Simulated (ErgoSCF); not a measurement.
# H2 (hydrogen), run twice

Aim: a single-point energy of H2 (hydrogen) at KT2/6-311+G**.

The calculation is run with ErgoSCF 3.8.

4 further runs of the same task are left out: 2 that didn't finish, 2 set aside as unsound or not needed.

**Experimental background.**

H₂ is two protons held by a single σ bond made of one electron pair, and its light nuclei make zero-point motion and isotopic mass matter in almost every measured energy. Coulomb explosion imaging of a supersonic jet gives an equilibrium distance of 1.34 a.u., from a Morse fit to the measured potential [9]. This is unusually short against the accepted value of about 1.4 a.u. and is a poor test of a calculated bond length.

The strength of the bond has been measured very precisely in D₂. Laser spectroscopy of a supersonic beam gives an adiabatic ionization energy of 124745.39374 ± 0.00003 cm⁻¹ between rovibrational ground levels, and a thermochemical cycle then gives D₀ = 36748.36228 ± 0.00003 cm⁻¹ for the centroid of the N = 0 level [5]. The static well depth of D₂ is greater than D₀ by the zero-point energy, roughly 0.19 eV. The static adiabatic ionization energy lies above the measured one by roughly 0.09 eV, because the ion is more weakly bound and has less zero-point energy.

Rotation of H₂ appears in the Raman spectrum of para-enriched gas at about 3 bar and room temperature, with lines at 355 (J = 0→2), 586 (1→3), 812 (2→4) and 1032 cm⁻¹ (3→5) [6]. High in the ground-state well, the v = 11 levels of H₂ with J = 1, 3, 4 and 5 lie at 32937.7554 ± 0.0016, 33186.4791 ± 0.0016, 33380.1025 ± 0.0033 and 33615.5371 ± 0.0018 cm⁻¹ above v = 0, J = 0; they were extracted from two-photon EF–X transitions using known EF level energies [7]. They test the anharmonic part of the potential, not a harmonic frequency.

Electronic excitation weakens the bond. In VUV absorption of D₂, the B state has its v = 0 and v = 1 levels (J = 0) at 90633.47 and 91575.79 cm⁻¹ above the ground level, each ± 0.03 cm⁻¹ [4], a much smaller vibrational spacing than in the ground state. The C ¹Πᵤ⁻ level with v = 0, J = 1 lies at 99424.672 ± 0.006 cm⁻¹, an earlier laser value quoted in [4]. The Q(1) line of the D–X (0,0) band of D₂ is at 113162.66 ± 0.06 cm⁻¹ [8].

Electron energy loss shows broader envelopes. Fits averaged over beam energies of 14–25 keV put the main excitation peak at 12.67 ± 0.02 eV in H₂ and 12.80 ± 0.04 eV in D₂, for gas at about 30 K [2]. A fit with three excitation peaks at 18.6 keV, on gas with 96 % D₂, gives 11.793 ± 0.020, 12.730 ± 0.005 and 14.875 ± 0.011 eV [3]. The two D₂ values near 12.8 eV are not the same quantity: the first is the only excitation peak in its fit, the second is one of three.

The closed shell interacts only weakly with rare gases. At room temperature, the second virial coefficient of the deuteron shielding of dilute D₂, after subtraction of an estimated bulk susceptibility term, is −0.55 ± 0.20 in He, 0.27 ± 0.09 in Ne and −3.78 ± 0.62 ppm mL/mol in Ar [1]. The Ne value is a small difference of two large terms and is opposite in sign to the calculated −0.38 ppm mL/mol, so its sign is not secure.

Sources

[1] "Weak intermolecular interactions in gas-phase NMR" (2011, arXiv:1107.5261)
[2] "Electron scattering on hydrogen and deuterium molecules at 14-25 keV by the "Troitsk nu-mass" experiment" (2016, arXiv:1603.04243)
[3] "Precision measurement of the electron energy-loss function in tritium and deuterium gas for the KATRIN experiment" (2021, arXiv:2105.06930)
[4] "VUV Fourier-transform absorption study of the Lyman and Werner bands in D2" (2012, arXiv:1204.3024)
[5] "Improved Ionization and Dissociation Energies of the Deuterium Molecule" (2022, arXiv:2202.00532)
[6] "Reconversion of Parahydrogen Gas in Surfactant-Coated Glass NMR Tubes" (2023, doi:10.3390/molecules28052329)
[7] "Precision measurements and test of molecular theory in highly excited vibrational states of H2 (v = 11)" (2016, doi:10.1007/s00340-016-6570-1)
[8] "VUV Spectroscopic Study of the D^1\Pi State of Molecular Deuterium" (2013, arXiv:1301.0415)
[9] "Determination of the He-He, Ne-Ne, Ar-Ar, and H$_{2}$ interaction potential by wave function imaging" (2018, arXiv:1802.02787)

This is context; the session makes no direct comparison.

## 1. The molecule

H2 has 2 atoms, charge 0, and is taken as a singlet. As SMILES, `[H][H]`. Geometry: relaxed at PBE0-D4/def2-TZVP.

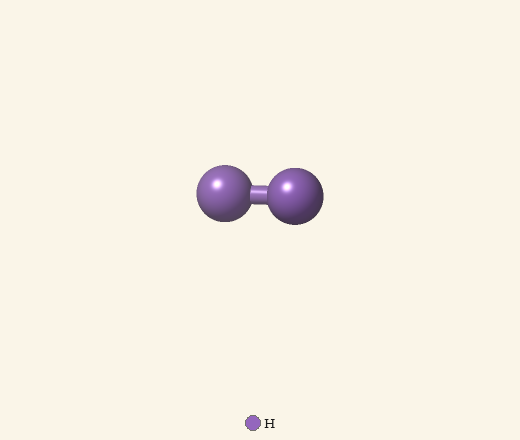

Viewed from a chosen angle; hydrogen purple.

## 2. Try one

The input, molecule.xyz:

```xyz
2
H2
H      0.319300    -0.099200     0.165500
H     -0.319300     0.099200    -0.165500
```

The basis set 6-311+G** is read from a file made from the Basis Set Exchange's data (not shown).

Command:

```
$ ergo -m molecule.xyz -e 'set_nthreads(1)' -e 'scf.max_number_of_iterations = 96' -e 'tmpdir = "."' -e 'basis = "6-311+G**"' -e 'scf.use_diagonalization = 1' -e 'XC.angint = 5' -e 'XC.radint = 0.001' -e 'XC.angmin = 3' -e 'scf.output_mulliken_pop = 1' -e 'run "KT2"'
```

Output:

```text
[...]
INDF Weighted mixed functional:
[...]
INSC Energy   1 =          0.78459026609
[...]
INDE E_LUMO =          0.04622987667
[...]
INSC Energy   6 =         -1.15415246887  ( diff     -0.000000000037777 )
[...]
RESC CONVERGED after   6 iterations.
RESC FINAL ENERGY:         -1.15415246887
[...]
INSC SCF: dipole_moment_x [atomic units] =      -0.00000000
INSC SCF: dipole_moment_y [atomic units] =      -0.00000000
INSC SCF: dipole_moment_z [atomic units] =      -0.00000000
[...]
```

Run time: 0.32 s. Hardware: 1 thread of Arm Neoverse V2, shared host.

## 3. Diagnosis

The program ended normally, but the settings are unsound, so its numbers aren't properties of the molecule.

The fault: the grid is far too coarse. The sound input differs in these keys, not all of which need be the cause: radint 5e-09 in place of 0.001; angular grid order 29 in place of 5.

## 4. Second attempt

The input, input.xyz:

```xyz
2
H2
H      0.319300    -0.099200     0.165500
H     -0.319300     0.099200    -0.165500
```

The basis set 6-311+G** is read from a file made from the Basis Set Exchange's data (not shown).

Command:

```
$ ergo -m input.xyz -e 'set_nthreads("env")' -e 'scf.output_mulliken_pop = 1' -e 'scf.use_diagonalization = 1' -e 'scf.max_number_of_iterations = 80' -e 'basis = "6-311+G**"' -e 'tmpdir = "."' -e 'charge = 0' -e 'run "KT2"'
```

Output:

```text
[...]
INDF Weighted mixed functional:
[...]
INSC Energy   1 =          0.78504420290
[...]
INDE E_LUMO =          0.04682228210
[...]
INSC Energy   6 =         -1.15207336383  ( diff     -0.000000000024887 )
[...]
RESC CONVERGED after   6 iterations.
RESC FINAL ENERGY:         -1.15207336383
[...]
INSC SCF: dipole_moment_x [atomic units] =       0.00000000
INSC SCF: dipole_moment_y [atomic units] =      -0.00000000
INSC SCF: dipole_moment_z [atomic units] =       0.00000000
[...]
```

It took 0.32 s on 1 thread of Arm Neoverse V2, shared host.

## 5. Summary of results

At KT2/6-311+G**:

```
     quantity        value
 total energy  -1.15207 Eh
dipole moment       0.00 D
```

The first attempt's energy was -0.057 eV off this one.
